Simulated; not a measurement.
## Single-point calculation of RbCl

The run: single-point calculation of RbCl (Pm-3m, 2 atoms in the cell). Method and program: DFT, HSE06, plane waves, PAW, no spin polarisation (unnamed code).

The structure derives from a Materials Project entry. Figures and captions count atoms from 1; the log counts them from 0 in places.

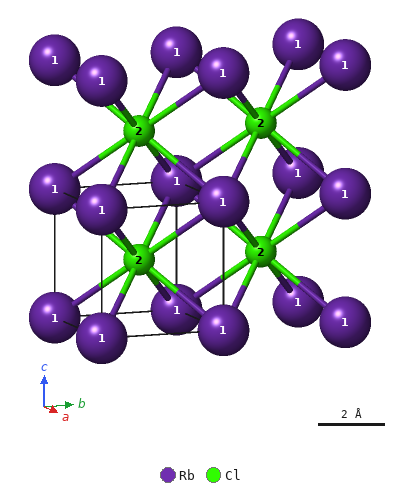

Figure 1. The structure (ball-and-stick view of the cell of the calculation, repeated 1 × 2 × 2, seen slightly off an axis; atoms are numbered from 1 in the order of the input). Near neighbours in the crystal (not all of them lie inside the picture): Rb has 8 Cl at 3.46 Å; Cl has 8 Rb at 3.46 Å.

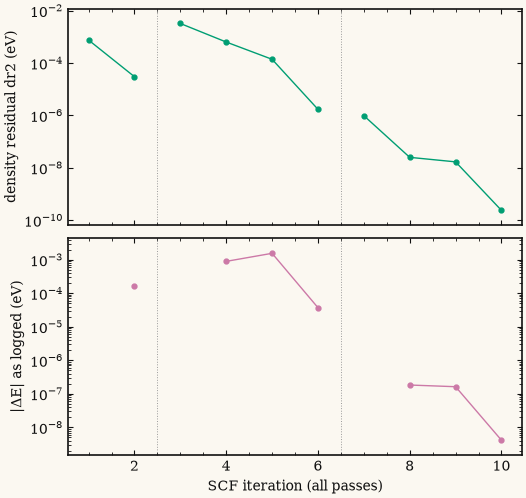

Figure 2. Convergence of the self-consistent field: density residual dr2 and size of the energy change against the SCF iteration. The run starts with a semilocal functional; after that each stretch between dotted lines is one SCF of the hybrid functional between two exact rebuilds of the exchange operator by the outer loop. Early passes are stopped at a loose threshold. The passes take 2, 4 and 4 iterations.

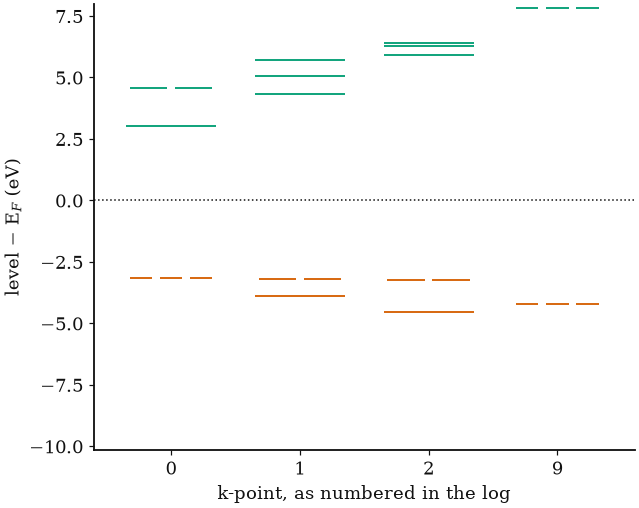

Figure 3. Kohn–Sham levels near the Fermi level (dotted) at the few k-points that the log prints; levels within 0.02 eV of each other stand side by side. Among these points the highest filled and lowest empty levels are 6.19 eV apart; the gap on the full mesh, 6.09 eV, has an edge at a point that isn't printed.

These pictures come from the run below.

The input:
```yaml
crystal:
  lattice:
    - [3.998479146, 0.0, 0.0]
    - [0.0, 3.998479146, 0.0]
    - [0.0, 0.0, 3.998479146]
  atoms:
    - { symbol: Rb, position: [0.0, 0.0, 0.0] }
    - { symbol: Cl, position: [0.5, 0.5, 0.5] }
basis:
  ecutwfc: 420
  ecutrho_ratio: 6
kpoints:
  mp_grid: { grid: [4, 4, 4] }
hamiltonian:
  xc: hse06
scf:
  occupations: { method: gaussian, width: 0.02 }
output:
  forces: true
  eigenvalues: true
  stress: true
```

Launch command:
```bash
dft run input.yaml --threads 2 --pin off --max-ram 5120MiB --backend cpu --events-out ev --progress --plain --runs-dir out
```

Log:
```
Warning: output.stress: scf.convergence.dr2_threshold = 1e-7 eV (the SCF's general default) is looser than the 2e-10 eV advised for a printed stress (1e-10 eV for each atom of the cell: 2). What an SCF threshold leaves in a stress goes as its square root, and in the free energy as the threshold itself, and one threshold admits the most on a small cell: of the crystals measured, under no hybrid functional and no lock of the moments, on runs that ended without the residual-converged pass, on stresses that held no estimate of that error, the worst erred by over 100 MPa in a component at 1e-7 eV an atom and by under 5 at 1e-10. Set scf.convergence.dr2_threshold to 2e-10 eV or tighter. The threshold is an SCF's pass mark: one that does not reach it within its budget of iterations ends unconverged, or closes short of it on a stop that the run arms, and scf.convergence.dr2_threshold's page says what that costs each kind of run
Warning: output.stress: scf.exx.energy_threshold = 1e-6 eV is looser than the 2e-8 eV advised for a stress under a hybrid functional (1e-8 eV for each atom of the cell: 2). Every SCF of the exchange loop can meet its threshold on dr2 while the loop round them stops early: no threshold on dr2 bounds what that leaves in the stress. Set scf.exx.energy_threshold to 2e-8 eV or tighter. The threshold is the loop's pass mark: a loop that does not reach it within its budget of cycles ends unconverged, and scf.exx.energy_threshold's page has the law
Engine: dft, aarch64-unknown-linux-gnu
Pseudopotentials: kind: paw
Pseudopotential: Rb, paw, valence charge 9, recommended cutoff 420 eV (normal), Rb.paw
Pseudopotential: Cl, paw, valence charge 7, recommended cutoff 420 eV (normal), Cl.paw
Functional definition: HSE06
  parameter a = 0.25
  parameter omega = 0.11/bohr
  exchange = pbe_x - a*pbe_x_sr(omega) + a*exact_x_sr(omega)
  correlation = pbe_c
Crystal: 2 atoms, lattice volume = 63.927 Å³
Basis set: ecut = 420 eV, 1237 PW (Γ), exchange–correlation on 72×72×72 points (8 copies of the dense FFT grid, shifted against one another)
Bands: 12, of which v1, the nominal top of the filled ones, is band 8 counted from 1 (7 counted from 0)
Symmetry: 48 space group operations
Space group: Pm-3m (ITA 221), of the structure as read, at distance tolerance 4.0e-5 Å
k-points: 10 of 64
Non-local potential: Rb, projectors of the file, l = 0: 3, l = 1: 2, l = 2: 2
Non-local potential: Cl, projectors of the file, l = 0: 2, l = 1: 2, l = 2: 2
PAW form: soft (Blöchl's): semilocal exchange-correlation on the pseudo side does not see the compensation charge
PAW frozen core: Rb, regenerated for the run's functional, and the local potential with it (the file was generated under x = pbe(κ = 0.804, μ = 0.2195149727645171), c = pbe(β = 0.06672455060314922))
PAW frozen core: Cl, regenerated for the run's functional, and the local potential with it (the file was generated under x = pbe(κ = 0.804, μ = 0.2195149727645171), c = pbe(β = 0.06672455060314922))
PAW one-centre angular grid: Rb, 110 points (default); XC on 64 Gauss nodes
PAW one-centre angular grid: Cl, 110 points (default); XC on 64 Gauss nodes
Initial density: superposition of atomic densities (neutral atoms: chi_scale 0, normalization atom), corrected by the library's trained network
Initial wavefunctions: pseudopotential atomic-orbital guess
Functional: x = pbe(κ = 0.804, μ = 0.2195149727645171), c = pbe(β = 0.06672455060314922), warm-up for x = pbe(κ = 0.804, μ = 0.2195149727645171) + 0.25 (exact − pbe) at short range (hse, ω = 0.20786987370883472 Å⁻¹), c = pbe(β = 0.06672455060314922); HSE06 as pw.x's `hse` composes it (authors' and Libxc's form: `xc: wpbeh`)
SCF iter   1: F=—  HF=-4350.641006 eV  |F-HF|=—  |Δ(HF+E_count)|=         —  Δρ=1.04e-3  dr2=7.48e-4  ethr=1.77e-3  ⟨swp⟩=2.0  Hψ=838  notcnv=0
preconditioner: auto → none  [insulator: Δε(μ)=4.759 eV  Ē_g=13.816 eV  σ=0.020 eV  W_gap=1.00  n_scr=6 (ndim 8)  ℏωp=17.4 eV  f_vac=0.000  D(μ)=0.00/eV (n_scr^D=0)]
iter 2 solved again at ethr=1.93e-7 eV; its pass at ethr=4.67e-6 eV (dr2=3.09e-5 eV) is discarded
SCF iter   2: F=-4350.640847 eV  HF=-4350.640837 eV  |F-HF|=1.01e-5  |Δ(HF+E_count)|=   1.69e-4  Δρ=2.46e-4  dr2=2.99e-5  ethr=1.93e-7  ⟨swp⟩=2.7  Hψ=569  notcnv=0  defer=1
SCF 1 stopped early in 2 iterations: F = -4350.640847 eV  dr2 = 2.99e-5
  greatest PAW one-centre occupation: 0.973 electrons in one spin orbital (limit 2), on the Rb atom at site 0 (counted from 0), in its partial waves of l = 0
Initial density: handed on by an earlier stage of this run
Initial wavefunctions: those handed on with the density
Functional: x = pbe(κ = 0.804, μ = 0.2195149727645171) + 0.25 (exact − pbe) at short range (hse, ω = 0.20786987370883472 Å⁻¹), c = pbe(β = 0.06672455060314922); HSE06 as pw.x's `hse` composes it (authors' and Libxc's form: `xc: wpbeh`)
Exchange kernel: α = 0.2500, screened, ω = 0.2079 Å⁻¹, Wigner–Seitz truncation, v(0) = 1034.7794 eV·Å³, q-mesh 4×4×4, nearest image of the exchange supercell L = 15.99 Å, pair-density grid 18×18×18, without the augmentation charges, whose exchange is taken in its separable form by FFT convolution over the k-point mesh (sized by the pseudopotential files, 27×27×27 at the most), smooth part of the exact exchange by density-matrix convolution
Frozen-core exchange: fock
SCF iter   1: F=—  HF=-4353.909240 eV  |F-HF|=—  |Δ(HF+E_count)|=         —  Δρ=2.37e-3  dr2=3.21e-3  ethr=1.87e-6  ⟨swp⟩=7.0  Hψ=583  notcnv=0
preconditioner: auto → none  [insulator: Δε(μ)=6.102 eV  Ē_g=15.639 eV  σ=0.020 eV  W_gap=1.00  n_scr=6 (ndim 8)  ℏωp=17.4 eV  f_vac=0.000  D(μ)=0.00/eV (n_scr^D=0)]
SCF iter   2: F=—  HF=-4353.908348 eV  |F-HF|=—  |Δ(HF+E_count)|=   8.92e-4  Δρ=1.14e-3  dr2=6.29e-4  ethr=1.87e-6  ⟨swp⟩=3.1  Hψ=326  notcnv=0
SCF iter   3: F=—  HF=-4353.909902 eV  |F-HF|=—  |Δ(HF+E_count)|=   1.55e-3  Δρ=3.70e-4  dr2=1.38e-4  ethr=1.87e-6  ⟨swp⟩=3.5  Hψ=286  notcnv=0
SCF iter   4: F=-4353.909864 eV  HF=-4353.909865 eV  |F-HF|=3.42e-7  |Δ(HF+E_count)|=   3.71e-5  Δρ=4.03e-5  dr2=1.70e-6  ethr=8.20e-7  ⟨swp⟩=3.0  Hψ=232  notcnv=0
SCF 2 stopped early in 4 iterations: F = -4353.909864 eV  dr2 = 1.70e-6
hybrid outer 1: dexx = +1.745e-3 eV, tail = 5.44e-6 eV
Exchange kernel: α = 0.2500, screened, ω = 0.2079 Å⁻¹, Wigner–Seitz truncation, v(0) = 1034.7794 eV·Å³, q-mesh 4×4×4, nearest image of the exchange supercell L = 15.99 Å, pair-density grid 18×18×18, without the augmentation charges, whose exchange is taken in its separable form by FFT convolution over the k-point mesh (sized by the pseudopotential files, 27×27×27 at the most), smooth part of the exact exchange by density-matrix convolution
Frozen-core exchange: fock
SCF iter   1: F=—  HF=-4353.909867 eV  |F-HF|=—  |Δ(HF+E_count)|=         —  Δρ=2.94e-5  dr2=9.74e-7  ethr=1.70e-7  ⟨swp⟩=4.5  Hψ=327  notcnv=0
preconditioner: auto → none  [insulator: Δε(μ)=6.089 eV  Ē_g=15.640 eV  σ=0.020 eV  W_gap=1.00  n_scr=6 (ndim 8)  ℏωp=17.4 eV  f_vac=0.000  D(μ)=0.00/eV (n_scr^D=0)]
SCF iter   2: F=—  HF=-4353.909867 eV  |F-HF|=—  |Δ(HF+E_count)|=   1.83e-7  Δρ=5.54e-6  dr2=2.50e-8  ethr=5.90e-9  ⟨swp⟩=3.0  Hψ=235  notcnv=0
SCF iter   3: F=—  HF=-4353.909867 eV  |F-HF|=—  |Δ(HF+E_count)|=   1.63e-7  Δρ=4.05e-6  dr2=1.68e-8  ethr=5.63e-11  ⟨swp⟩=4.2  Hψ=365  notcnv=0
SCF iter   4: F=-4353.909867 eV  HF=-4353.909867 eV  |F-HF|=6.37e-12  |Δ(HF+E_count)|=   4.13e-9  Δρ=2.92e-7  dr2=2.36e-10  ethr=5.63e-11  ⟨swp⟩=3.0  Hψ=240  notcnv=0
SCF 3 converged in 4 iterations: F = -4353.909867 eV  dr2 = 2.36e-10
  Residual-converged pass: ⟨swp⟩=3.0  Hψ=260  notcnv=0  max |occ|·‖R‖ = 2.3e-6 eV (tolerance 2.4e-6 eV)  dr2=2.36e-10  dr2_onsite=6.27e-12  max |Δocc| = 0.0e0
hybrid outer 2: dexx = +1.705e-7 eV, tail = 9.07e-10 eV, Δε = 9.01e-4 eV (about 1.30e-5 eV left of the loop's levels)
hybrid SCF converged: 2 outer / 8 inner (+2 warm-up), last move |dexx| = 1.71e-7 eV, tail = 9.07e-10 eV
Stability not checked: this state was not tested for a lower state beside it, because the functional holds exact exchange (a hybrid, or Hartree-Fock), whose exchange loop this test does not read (fock_operator; see scf.lower_state_search)
Free energy (F): -4353.909867 eV
Frozen-core exchange: fock
Harris-Foulkes:  -4353.909867 eV  (|F-HF|=6.37e-12)
Internal energy: -4353.909867 eV  (E = F + TS)
E sigma→0 (E₀):  -4353.909867 eV
Fermi energy:    4.336741 eV
--- Per-component energies (eV) ---
  E_band       = -117.147421
  E_kinetic    = 354.465659
  E_local      = -732.526475  (includes V_loc(G=0)·N_el)
  E_nonlocal   = 200.694314
  E_hartree    = 189.271022
  E_xc         = -191.785848
  E_vxc        = -207.742096  (∫ρ·V_xc dr)
  E_exx        = -35.340266  (= α·E_x^exact, valence–valence)
  E_paw        = -3292.100469  (= ΣΔE_a)
  E_vpaw       = -39.900514  (= ΣTr[D̂ρ^β])
  E_aug_tail   = 0.000015  (compensation charges beyond the density's cutoff)
  E_ewald      = -846.107566
  E_core_change = -0.480252  (= ΣΔE_core)
  E_smearing   = -0.000000  (= −TS)
  E_closure    = -0.000001  (closes the sum)
  Σ components = -4353.909867   (vs F -4353.909867, Δ=0.00e0)
--- Forces (eV/Å), atoms counted from 1 ---
  atom   1  Rb    -0.00000000    -0.00000000     0.00000000
  atom   2  Cl     0.00000000    -0.00000000     0.00000000
  max |Σ_I F_I| component: 3.12e-30 eV/Å
--- Stress (GPa, compression-positive) ---
       -0.347111       0.000000       0.000000
        0.000000      -0.347111       0.000000
        0.000000       0.000000      -0.347111
  P = ⅓ Tr σ = -0.3471 GPa (-3.471 kbar)
--- Band table (eV; the first three rows and the last of 10) ---
  k-point 0: bands = ["-24.9647", "-12.1910", "-7.7200", "-7.7200", "-7.7200", "1.1907", "1.1907", "1.1907", "7.3810", "8.8934", "8.8934", "13.7300"]
  k-point 1: bands = ["-24.9488", "-12.1912", "-7.8297", "-7.6882", "-7.6882", "0.4305", "1.1493", "1.1493", "8.6614", "9.3851", "10.0479", "13.4251"]
  k-point 2: bands = ["-24.9328", "-12.1945", "-7.9252", "-7.6559", "-7.6559", "-0.1858", "1.1057", "1.1057", "10.2516", "10.6100", "10.7479", "12.4359"]
  k-point 9: bands = ["-24.8760", "-11.8936", "-8.0105", "-8.0105", "-8.0105", "0.1138", "0.1138", "0.1138", "12.1452", "12.1452", "12.1452", "12.3724"]
```

Summary:

| quantity | value |
| --- | --- |
| outcome | converged |
| space group (tolerance 0.01 Å) | Pm-3m (221) |
| electrons treated | 16 |
| free energy | −4353.9099 eV |
| Fermi energy | 4.337 eV |
| gap on the k-point mesh | 6.09 eV |
| pressure | −0.35 GPa |
| largest force (length of the vector) | under 0.001 eV/Å |
| hardware | 2 threads of Arm Neoverse V1, 24 GiB of memory available, shared host |
| wall time | 9.7 s (CPU time 18 s) |
| peak memory | 0.72 GiB |

Settings chosen away from the usual ones: basis.ecutrho_ratio set to 6. Warnings of the run: the exchange loop's threshold is looser than advised for the stress; the SCF threshold is looser than advised for the printed stress.
